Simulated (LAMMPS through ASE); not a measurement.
System: Si, space group Fd-3m (No. 227).

Structure:
```cif
data_structure
_symmetry_space_group_name_H-M 'P 1'
_symmetry_Int_Tables_number 1
_cell_length_a 5.4437
_cell_length_b 5.4437
_cell_length_c 5.4437
_cell_angle_alpha 90.000
_cell_angle_beta 90.000
_cell_angle_gamma 90.000
_cell_volume 161.32
loop_
_atom_site_label
_atom_site_type_symbol
_atom_site_fract_x
_atom_site_fract_y
_atom_site_fract_z
_atom_site_occupancy
Si1 Si 0.50000 0.00000 0.50000 1
Si2 Si 0.50000 0.50000 0.00000 1
Si3 Si 0.00000 0.50000 0.50000 1
Si4 Si 0.00000 0.00000 0.00000 1
Si5 Si 0.75000 0.75000 0.25000 1
Si6 Si 0.25000 0.75000 0.75000 1
Si7 Si 0.25000 0.25000 0.25000 1
Si8 Si 0.75000 0.25000 0.75000 1
```

Method: interatomic potential or force field; energies at scaled volumes of the given cell, shape and fractions fixed unless a setting frees them, counted from the fit's minimum, third-order Birch-Murnaghan fit (LAMMPS through ASE ASE 3.29.0, LAMMPS 22 Jul 2025 update 4).

method spline MEAM+SW; potentials Si.b.meam.sw.spline.

Describe the result: the energy against volume. The volume takes the values 19.02, 19.52, 20.02, 20.52, 21.02 Å³/atom.

A third-order Birch–Murnaghan fit gives V0 = 20.02 Å³/atom, B0 = 108 GPa. The energy is 18.08 meV/atom at volume 19.02 Å³/atom and 15.85 meV/atom at 21.02 Å³/atom; the lowest computed point is at volume 20.02 Å³/atom (0.00 meV/atom), and no other minimum shows among the points.

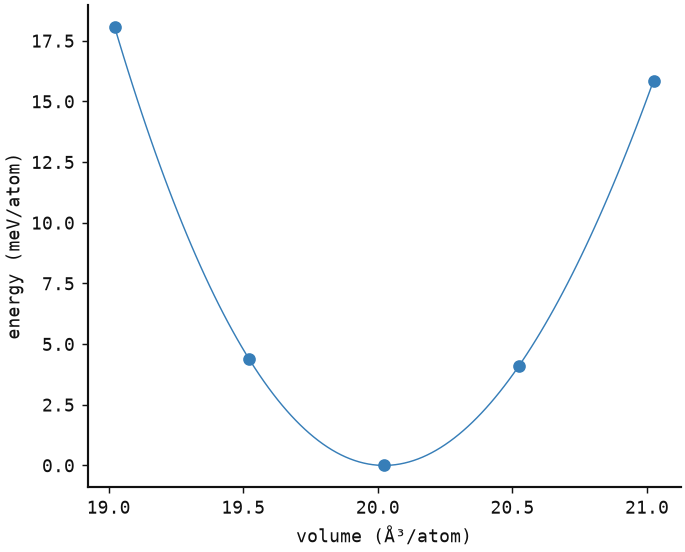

Time and hardware: the LAMMPS through ASE run behind this needed 1.1 s of wall time on one thread of Arm Neoverse N1. The host was shared with other jobs, which can slow a run.
